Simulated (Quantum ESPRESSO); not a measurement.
# Zone-centre vibrations of Rb₂Te

Rb₂Te in the cubic space group Fm3̄m; a = 8.261 Å. Zone-centre modes computed with LDA in Quantum ESPRESSO (a plane-wave cutoff of 544 eV and 6 × 6 × 6 k-points), at the computed lattice constants. Each line is drawn with a width of 4 cm⁻¹, chosen for the plot; the lines are those of transverse modes, and the longitudinal ones of polar modes lie higher.

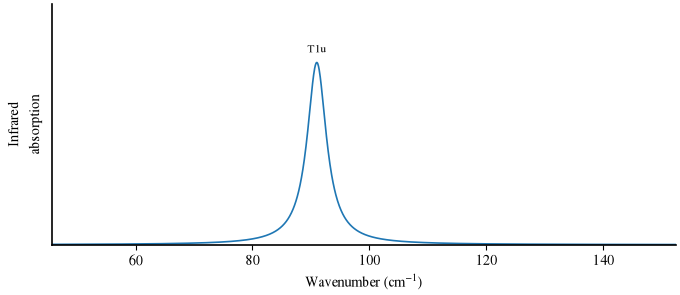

Of the 9 modes at the zone centre three are acoustic. The other 6 lie at two frequencies. Only the T1u mode at 91.0 cm⁻¹ shows in the infrared spectrum.

The run says nothing on whether this crystal structure is the stable one.

Measured cost of this study's runs, whether or not they are used above (LDA, Rb2Te, 3 atoms, k-mesh 6×6×6, cutoff 40 Ry), on shared hosts:

| program | run | hardware | wall time |
| --- | --- | --- | --- |
| Quantum ESPRESSO's pw.x | SCF | 4 MPI ranks of Intel Xeon Platinum 8488C (Sapphire Rapids) | 9.4 s |
| Quantum ESPRESSO's ph.x | phonons by linear response | 4 MPI ranks of Intel Xeon Platinum 8488C (Sapphire Rapids) | 2.5 min |
| Quantum ESPRESSO's dynmat.x | zone-centre modes, IR and Raman | 1 thread of Intel Xeon Platinum 8488C (Sapphire Rapids) | 0.67 s |

Each time is that of one step. Some steps read the files of earlier runs, which need not all be listed here.

[This study's Quantum ESPRESSO runs used version 7.5.]
